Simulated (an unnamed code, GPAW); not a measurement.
# Optical response of a layer of HfTeSe (model structure), part 2 of 2

Wanted: the polarisability per area and the absorbance of a HfTeSe (model structure) sheet. The cell was made here by substitution or stacking, whether or not such a phase is known. The cell is first relaxed with the unnamed code.

GPAW 26.7.0; DFT, LDA, plane-wave PAW (GPAW data sets), scalar-relativistic, RPA, optical limit.

So far: The structure; Relaxation.

### 3. Ground state

The self-consistent density comes first; it also tells whether there is a gap, which decides the occupations and the need for a Drude term.

This step: DFT, LDA, plane-wave PAW (GPAW data sets), scalar-relativistic, ground state (GPAW 26.7.0).

The cell differs from the one that the last finished run ended in (c 30.282 → 19.140 Å).

File gs.py:

```python
from ase import Atoms
from ase.dft.bandgap import bandgap
from gpaw import GPAW, PW, FermiDirac

atoms = Atoms(['Hf', 'Te', 'Se'],
              cell=[[3.754772144926, 0.000000005492, 0.000000000000],
                    [-1.877386077219, 3.251728060182, 0.000000000000],
                    [0.000000000000, 0.000000000000, 19.139814690000]],
              scaled_positions=[[0.333333333333, 0.666666666667, 0.489895662100],
                                [0.000000000000, 0.000000000000, 0.586787797300],
                                [0.666666666667, 0.333333333333, 0.413212202700]],
              pbc=[True, True, False])
atoms.calc = GPAW(mode=PW(500), xc='LDA', kpts={'size': (7, 7, 1), 'gamma': True},
                  occupations=FermiDirac(0.05), maxiter=150, txt='gs.txt')
print('energy (eV)', atoms.get_potential_energy())
print('Fermi level (eV)', atoms.calc.get_fermi_level())
print('valence electrons', atoms.calc.get_number_of_electrons())
print('gap (eV)', bandgap(atoms.calc, output=None)[0])
print('direct gap (eV)', bandgap(atoms.calc, direct=True, output=None)[0])
atoms.calc.write('gs.gpw')
```

Launch:

```sh
OMP_NUM_THREADS=1 python gs.py
```

Numbers of over 12 decimals in the logs are rounded to 6 here.

Log:

```text
__  _  _
 | _ |_)|_||  |
 |__||  | ||/\| - 26.7.0

Versions:
  Python: 3.12.14
  ASE:    3.29.0
  Numpy:  2.5.5
  Scipy:  1.18.1
  Libxc:  7.0.0

Input parameters:
  mode=PW(ecut=500.0),
  kpts=MonkhorstPack(size=(7, 7, 1), gamma=True),
  maxiter=150,
  occupations=Occupations(name='fermi-dirac', width=0.05, fixmagmom=False),
  xc=XC(name='LDA')

Diagonalizing LCAO Hamiltonian
Converting LCAO to pw mode

       Te
        Hf

            Se

Atoms  # Å, Bohr magnetons
|   | symbol |         x |        y |         z |    initial magnetic moments |
| 0 |     Hf | -0.000000 | 2.167819 |  9.376512 | ( 0.0000,  0.0000,  0.0000) |
| 1 |     Te |  0.000000 | 0.000000 | 11.231010 | ( 0.0000,  0.0000,  0.0000) |
| 2 |     Se |  1.877386 | 1.083909 |  7.908805 | ( 0.0000,  0.0000,  0.0000) |

Unit cell  # Å
| periodic |         x |        y |         z |   lengths |     angles |
|      yes |  3.754772 | 0.000000 |  0.000000 |  3.754772 |  90.000000 |
|      yes | -1.877386 | 3.251728 |  0.000000 |  3.754772 |  90.000000 |
|       no |  0.000000 | 0.000000 | 19.139815 | 19.139815 | 120.000000 |

Number of symmetries: 6
Symmetry operations  # r_c * U_cc + t_c -> r_c
|   | kind |            matrix            |
| 0 |  σ   |  1, 1, 0,  0,-1, 0,  0, 0, 1 |
| 1 |  E   |  1, 0, 0,  0, 1, 0,  0, 0, 1 |
| 2 |  C3  |  0, 1, 0, -1,-1, 0,  0, 0, 1 |
| 3 |  σ   |  0,-1, 0, -1, 0, 0,  0, 0, 1 |
| 4 |  σ   | -1, 0, 0,  1, 1, 0,  0, 0, 1 |
| 5 |  C3  | -1,-1, 0,  1, 0, 0,  0, 0, 1 |

BZ-sampling:
  Number of BZ points: 49
  Number of IBZ points: 8

  Monkhorst-Pack size: [7, 7, 1]
  Monkhorst-Pack shift: [0, 0, 0]

K-points  # in reciprocal-cell coordinates
|   |                                coordinates |     weight |
| 0 | (  0.00000000,   0.00000000,   0.00000000) | 0.02040816 |
| 1 | (  0.14285714,   0.00000000,   0.00000000) | 0.12244898 |
| 2 | (  0.28571429,  -0.14285714,   0.00000000) | 0.12244898 |
| 3 | (  0.28571429,   0.00000000,   0.00000000) | 0.12244898 |
| 4 | (  0.42857143,  -0.14285714,   0.00000000) | 0.24489796 |
| 5 | (  0.42857143,   0.00000000,   0.00000000) | 0.12244898 |
| 6 | (  0.42857143,   0.28571429,   0.00000000) | 0.12244898 |
| 7 | (  0.42857143,   0.42857143,   0.00000000) | 0.12244898 |

Plane wave coefficients: 5954
Cutoff: 500.0 eV

Spin-components: 1 (collinear spins)
Bands:           19
Projectors:      16
Spin-degeneracy: 2
Datatype:        complex128

Parallelization:
  kpt:    1
  domain: 1
  band:   1

Density:
  Valence electrons: 24.0
  Components: 1
  Grid points: [ 20  20 100]
  Charge: 0.0  # |e|

Potential:
  Grid points: [ 20  20 100]

species:
  Hf:
    name:    Hafnium
    id:
    Z:       72.0
    valence: 12
    core:    60
    charge:  0.0  # [|e|]
    compensation charges:
      type: gauss
      rc: 0.41  # [Å]
      lmax: 2
    cutoffs:
      filter: 2.36  # [Å]
      core: 4.02  # [Å]
    projectors
    | kind |    occ | energy [eV] | rcut [Å] |
    |   5s |  2.000 |     -66.988 |    1.397 |
    |   6s |  2.000 |      -5.250 |    1.397 |
    |   5p |  6.000 |     -35.740 |    1.307 |
    |   6p |  0.000 |      -1.470 |    1.307 |
    |   5d |  2.000 |      -2.880 |    1.334 |
    |    d |        |      24.331 |    1.334 |

    Using partial waves for Hf as LCAO basis

  Te:
    name:    Tellurium
    id:
    Z:       52.0
    valence: 6
    core:    46
    charge:  0.0  # [|e|]
    compensation charges:
      type: gauss
      rc: 0.36  # [Å]
      lmax: 2
    cutoffs:
      filter: 2.09  # [Å]
      core: 3.17  # [Å]
    projectors
    | kind |    occ | energy [eV] | rcut [Å] |
    |   5s |  2.000 |     -15.337 |    1.180 |
    |   5p |  4.000 |      -6.113 |    1.196 |
    |    s |        |      11.875 |    1.180 |
    |    p |        |      21.098 |    1.196 |
    |    d |        |       0.000 |    1.238 |

    Using partial waves for Te as LCAO basis

  Se:
    name:    Selenium
    id:
    Z:       34.0
    valence: 6
    core:    28
    charge:  0.0  # [|e|]
    compensation charges:
      type: gauss
      rc: 0.27  # [Å]
      lmax: 2
    cutoffs:
      filter: 1.77  # [Å]
      core: 2.67  # [Å]
    projectors
    | kind |    occ | energy [eV] | rcut [Å] |
    |   4s |  2.000 |     -17.472 |    0.847 |
    |   4p |  4.000 |      -6.656 |    1.005 |
    |    s |        |       9.739 |    0.847 |
    |    p |        |      20.555 |    1.005 |
    |    d |        |       0.000 |    0.847 |

    Using partial waves for Se as LCAO basis

Reference energy: -660295.998272  # eV

eigensolver:
  PPCG
  Converge bands: occupied
  niter=2

density mixing:
  MSR1-Mixer
  Pratt-step length: 0.05
  Maximum mixing coefficient: 0.75
  Old densities: 10
  SVD Regularization: 0.005
  Good broyden scale: 1.0
  Trust region scale: 1.0
  Backstep threshold: 4.0
  History deletion threshold: 6.0
  Fourier metric: weight=20.0, sigma=0.015

occupation numbers:
  Fermi-Dirac:
    width: 0.0500  # eV

poisson solver:
  ecut: 4000.0  # eV

xc functional:
  name: None

convergence criteria:
- Maximum [total energy] change in last 3 cyles: 0.0005 eV / valence electron
- Maximum integral of absolute [dens]ity change: 0.0001 electrons / valence electron
- Maximum integral of absolute [eigenst]ate change: 4e-08 eV^2 / valence electron
maximum number of iterations: 150

SCF iterations
|iter     |      energy | eigst |  dens |
|iter:   1||  -19.733287 | -0.15 |       |
|iter:   2||  -19.669159 | -1.88 | -1.14 |
|iter:   3||  -19.440808 | -1.38 | -1.18 |
|iter:   4||  -19.470735 | -1.94 | -1.57 |
|iter:   5||  -19.412551 | -2.28 | -1.64 |
|iter:   6||  -19.395473 | -2.87 | -1.96 |
|iter:   7||  -19.394362 | -3.75 | -2.29 |
|iter:   8||  -19.394354c| -4.65 | -3.17 |
|iter:   9||  -19.394356c| -5.22 | -3.74 |
|iter:  10||  -19.394356c| -5.68 | -4.27c|
|iter:  11||  -19.394356c| -6.15 | -4.84c|
|iter:  12||  -19.394357c| -6.58 | -5.43c|
|iter:  13||  -19.394357c| -7.01 | -5.87c|
|iter:  14||  -19.394357c| -7.36 | -6.32c|
|iter:  15||  -19.394357c| -7.57c| -6.70c|

Converged in 15 steps
Energy contributions relative to reference atoms: (reference = -660295.998272)

Energy contributions:
  Kinetic:          30.019211
  Coulomb:         -30.216613
  Zero:             -0.335499
  External:          0.000000
  Xc:              -18.857390
  Entropy:          -0.008132
  Spinorbit:         0.000000
  ----------------------------
  Free energy:     -19.398423
  Extrapolated:    -19.394357

dipole moment: (-9.272236, -13.240030, -0.001527)  # |e|*Ang

Fermi level: -1.069
Eigenvalues  # (at kpt = [0.000, 0.000, 0.000])
| band index |      eig [eV] | occ [0-2] |
|          0 |       -63.613 |     2.000 |
|        ... |               |           |
|          2 |       -32.429 |     2.000 |
|          3 |       -32.429 |     2.000 |
|          4 |       -14.777 |     2.000 |
|          5 |       -12.694 |     2.000 |
|          6 |        -6.037 |     2.000 |
|          7 |        -3.884 |     2.000 |
|          8 |        -3.884 |     2.000 |
|          9 |        -2.886 |     2.000 |
|         10 |        -0.620 |     0.000 |
|         11 |        -0.620 |     0.000 |
|         12 |        -0.090 |     0.000 |
|         13 |        -0.090 |     0.000 |
|         14 |         0.227 |     0.000 |
|         15 |         2.574 |     0.000 |
|         16 |         3.569 |     0.000 |
|         17 |         3.569 |     0.000 |
|         18 |         3.639 |     0.000 |

No gap
No difference between direct/indirect transitions
vacuum-level: 3.970  # V

--- standard output ---
energy (eV) -19.394357
Fermi level (eV) -1.068534
valence electrons 24.0
gap (eV) 0.0
direct gap (eV) 0.0
```

Numbers from this step:

```
energy       : -19.39 eV
Fermi energy : -1.069 eV
electrons    : 24
```

There are states at the Fermi level within the smearing, so the occupations stay smeared and the carriers get a Drude term.

### 4. Bands for the response

The response needs many more empty bands than the density does.

This step: DFT, LDA, plane-wave PAW (GPAW data sets), scalar-relativistic, bands at fixed density (GPAW 26.7.0).

File nscf.py:

```python
from ase.dft.bandgap import bandgap
from gpaw import GPAW, FermiDirac

calc = GPAW('gs.gpw').fixed_density(kpts={'size': (24, 24, 1), 'gamma': True}, nbands=57, convergence={'bands': 51},
                                    occupations=FermiDirac(0.05), txt='nscf.txt')
print('gap (eV)', bandgap(calc, output=None)[0])
print('direct gap (eV)', bandgap(calc, direct=True, output=None)[0])
print('top band over the Fermi level (eV)', min(calc.get_eigenvalues(kpt=k)[50] for k in range(len(calc.get_ibz_k_points()))) - calc.get_fermi_level())
calc.write('full.gpw', mode='all')
```

Launch:

```sh
OMP_NUM_THREADS=1 python nscf.py
```

Log:

```text
Diagonalizing LCAO Hamiltonian
Converting LCAO to pw mode
convergence criteria:
- Maximum integral of absolute [eigenst]ate change: 4e-08 eV^2 / valence electron
maximum number of iterations: 150

SCF iterations
|iter     |      energy | eigst |  dens |
|iter:   1||             | +3.56 |       |
|iter:   2||             | +2.16 |       |
|iter:   3||             | +1.22 |       |
|iter:   4||             | +0.08 |       |
|iter:   5||             | -0.82 |       |
|iter:   6||             | -1.73 |       |
|iter:   7||             | -2.44 |       |
|iter:   8||             | -3.24 |       |
|iter:   9||             | -3.89 |       |
|iter:  10||             | -4.61 |       |
|iter:  11||             | -5.20 |       |
|iter:  12||             | -5.81 |       |
|iter:  13||             | -6.33 |       |
|iter:  14||             | -6.82 |       |
|iter:  15||             | -7.23 |       |
|iter:  16||             | -7.65c|       |
SCF steps: 16
  __  _  _
 | _ |_)|_||  |
 |__||  | ||/\| - 26.7.0

Versions:
  Python: 3.12.14
  ASE:    3.29.0
  Numpy:  2.5.5
  Scipy:  1.18.1
  Libxc:  7.0.0

Input parameters:
  mode=PW(ecut=500.0),
  convergence={'bands': 51},
  gpts=array([ 20,  20, 100]),
  kpts=MonkhorstPack(size=(24, 24, 1), gamma=True),
  maxiter=150,
  nbands=57,
  occupations=Occupations(name='fermi-dirac', width=0.05, fixmagmom=False),
  parallel={},
  xc=XC(name='LDA')

--- standard output ---
gap (eV) 0.0
direct gap (eV) 0.0
top band over the Fermi level (eV) 17.160881
```

### 5. Dielectric function, RPA

Local fields let the induced charge screen the field inside the cell, which as a rule lowers ε, most along directions where the density is uneven.

This step: DFT, LDA, plane-wave PAW (GPAW data sets), scalar-relativistic, RPA, optical limit (GPAW 26.7.0).

File df.py:

```python
from gpaw.response.df import DielectricFunction

df = DielectricFunction('full.gpw', frequencies={'type': 'nonlinear', 'domega0': 0.03, 'omega2': 8},
                        ecut=30,
                        eta=0.05,
                        nbands=51,
                        truncation='2D',
                        rate=0.05,
                        txt='df.txt')
for direction in ['x', 'z']:
    df.get_polarizability(xc='RPA', direction=direction, filename=f'df_{direction}.csv')
```

Launch:

```sh
OMP_NUM_THREADS=1 python df.py
```

Log:

```text
Using integrator: PointIntegrator
NonLinearFrequencyDescriptor(from 0.000 to 81.948 eV, 522 points)
Nonperiodic BCs:  [False False  True]
Using integrator: PointIntegrator
NonLinearFrequencyDescriptor(from 0.000 to 81.948 eV, 522 points)
Nonperiodic BCs:  [False False  True]
Using integrator: PointIntegrator

Calculating chi0 body with:
    Ground state adapter containing:
    Number of spins: 1
    Number of kpoints: 576
    Number of irreducible kpoints: 61
    Number of completely occupied states: 10
    Number of partially occupied states: 13

    Linear response parametrization:
    q_c: [0.0, 0.0, 0.0]
    Number of frequency points: 522
    Planewave cutoff: 30.0
    Number of bands: 51
    Number of planewaves: 95
    Broadening (eta): 0.05

Integrating chi0 body.

Symmetries of q_c:
    Direct symmetries (Uq -> q): 6
    Indirect symmetries (TUq -> q): 6
In total 12 allowed symmetries.

61 groups of equivalent kpoints. 89.409722% reduction.

Integral kind: spectral function

Calculating chi0 optical extensions with:
    Ground state adapter containing:
    Number of spins: 1
    Number of kpoints: 576
    Number of irreducible kpoints: 61
    Number of completely occupied states: 10
    Number of partially occupied states: 13

    Linear response parametrization:
    Number of frequency points: 522
    Planewave cutoff: 30.0
    Number of bands: 51
    Number of planewaves: 95
    Broadening (eta): 0.05
Integrating chi0 head and wings.

Symmetries of q_c:
    Direct symmetries (Uq -> q): 6
    Indirect symmetries (TUq -> q): 6
In total 12 allowed symmetries.

61 groups of equivalent kpoints. 89.409722% reduction.

Integral kind: spectral function wings

Calculating drude chi0 with:
    Number of frequency points:522
    Plasma frequency decay rate: 0.05 eV

    Ground state adapter containing:
    Number of spins: 1
    Number of kpoints: 576
    Number of irreducible kpoints: 61
    Number of completely occupied states: 10
    Number of partially occupied states: 13

Symmetries of q_c:
    Direct symmetries (Uq -> q): 6
    Indirect symmetries (TUq -> q): 6
In total 12 allowed symmetries.

61 groups of equivalent kpoints. 89.409722% reduction.

Integral kind: intraband
Plasma frequency:
[[1.22-0.j 0.  +0.j 0.  +0.j]
 [0.  +0.j 1.22-0.j 0.  +0.j]
 [0.  +0.j 0.  +0.j 0.  -0.j]]
```

Some rows of df_x.csv (energy; Re and Im without local fields; Re and Im with them):

```text
0.000000, 923.734179, -0.000000, 922.884710, -0.000000
0.460735, -4.260285, 7.850051, -4.731804, 7.645757
0.943989, 19.567544, 7.342611, 18.032387, 6.649806
1.451455, -13.317950, 17.153931, -12.644780, 19.014978
1.984998, -2.046528, 3.696783, -2.425509, 3.861676
2.546682, 0.761931, 2.146243, 0.474212, 1.998796
3.138794, 1.950288, 2.696802, 1.779688, 2.456766
3.763875, 2.177874, 3.509545, 1.970614, 3.205859
4.424758, 2.713607, 2.910248, 2.227249, 2.610736
5.124608, 0.771887, 4.676084, 0.788230, 4.133110
5.866977, 0.794330, 6.404459, 1.865211, 5.362679
6.655862, -1.421684, 3.775230, -1.300882, 3.834943
7.495775, -0.952881, 3.009918, -1.022713, 2.761555
8.391833, -1.299556, 1.902860, -1.409678, 1.748420
9.349861, -1.330864, 1.553715, -1.377271, 1.279501
10.376517, -1.217217, 1.069766, -1.149951, 0.848615
11.479449, -1.039622, 0.948610, -0.852639, 0.768277
12.667487, -0.992607, 0.752712, -0.769993, 0.644076
13.950874, -1.010083, 0.405895, -0.885943, 0.580960
15.341572, -0.764143, 0.325607, -0.627459, 0.379109
16.853625, -0.665201, 0.206988, -0.575418, 0.316210
```

The absorbance of the free sheet, E ∥ x has structure finer than the step of the table below, so its rows give means over 1 eV, whole bins alone (the curve runs from 0.305 to 17.1 eV). Peaks (eV: height): 1.4: 17.4, 1.9: 5.22, 4.9: 14.7, 6.0: 18.8, 7.6: 12.7.

Sum at mesh points, not converged in k. Absorbance of the free sheet, E ∥ x against photon energy; means over each step:

| photon energy (eV) | absorbance of the free sheet, E ∥ x (%) |
| --- | --- |
| 1 | 7.51 |
| 2 | 3.82 |
| 3 | 4.31 |
| 4 | 6.41 |
| 5 | 10.8 |
| 6 | 14.3 |
| 7 | 12.3 |
| 8 | 10.4 |
| 9 | 8.26 |
| 10 | 6.61 |
| 11 | 5.56 |
| 12 | 5.69 |
| 13 | 5.47 |
| 14 | 4.89 |
| 15 | 3.73 |
| 16 | 3.82 |

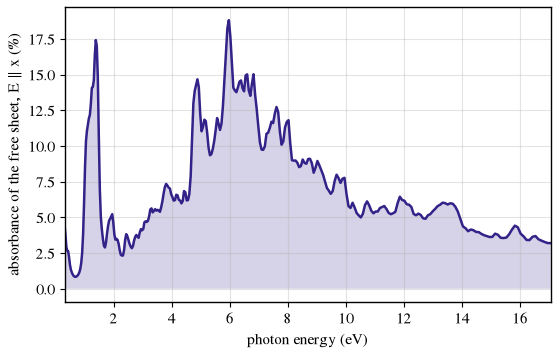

Absorbance of the free sheet, E ∥ x against photon energy.

The Im polarisability per area has structure finer than the step of the table below, so its rows give means over 1 eV, whole bins alone (the curve runs from 0.305 to 17.1 eV). Peaks (eV: height): E ∥ x 1.4: 24.2, 6.0: 6.18; E ∥ z 14.8: 0.394.

Sum at mesh points, not converged in k. Im polarisability per area against photon energy; means over each step:

| photon energy (eV) | E ∥ x (Å) | E ∥ z (Å) |
| --- | --- | --- |
| 1 | 11.5 | 5.3e-4 |
| 2 | 3.29 | 0.00174 |
| 3 | 2.34 | 0.00845 |
| 4 | 2.71 | 0.0126 |
| 5 | 3.84 | 0.0182 |
| 6 | 4.42 | 0.0481 |
| 7 | 3.19 | 0.0443 |
| 8 | 2.31 | 0.0638 |
| 9 | 1.58 | 0.0641 |
| 10 | 1.12 | 0.126 |
| 11 | 0.843 | 0.186 |
| 12 | 0.793 | 0.214 |
| 13 | 0.700 | 0.255 |
| 14 | 0.581 | 0.285 |
| 15 | 0.407 | 0.338 |
| 16 | 0.391 | 0.522 |

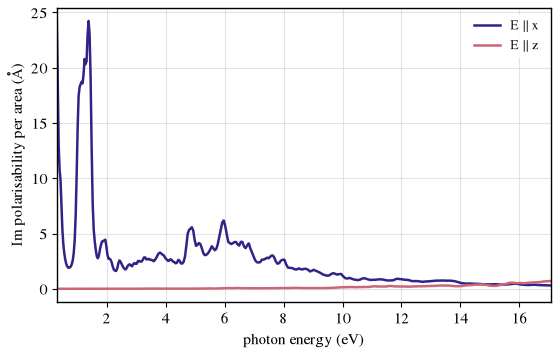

Im polarisability per area, plotted against photon energy.

### 6. Results

What this shows: At this level (LDA, RPA) the HfTeSe sheet is metallic or nearly so and absorbs 2.4 % of green light at normal incidence. The carriers' damping of 0.05 eV is typed, not computed; it shapes the response at the lowest energies. The run has no spin polarisation; magnetic order or correlation, untested here, could change the spectrum. Spin-orbit coupling is left out although heavy atoms are present. The curves end at 17 eV, about where the summed bands run out. GPAW gives the polarisability directly, with the Coulomb interaction cut off across the sheet. In this version of GPAW the matrix elements of the optical limit are incomplete, which can lower ε − 1 by up to a tenth where first-row anions or d states rule, and shift it by more in d metals. GPAW's carrier term has the form −ωp²/(ω + i·rate)², which damps like twice the rate and fails at low energy, so the curves leave the lowest energies out. The sum runs over mesh points 0.08 Å⁻¹ apart with no interpolation, so peaks are partly noise of the mesh, and the Drude plasma energy, a sum over the Fermi surface, isn't converged.

[Machine, clock and banner lines and Python warnings are left out of the logs.]

[Logs are printed without paths, hosts, clocks, repeated set-up lines and the standing remarks that a program may print on its own settings, such as how far it seeks lower states.]

[Hosts, paths, dates, database ids (printed as entryN), source tags and the programs' standing remarks are cut or masked in the printed files.]
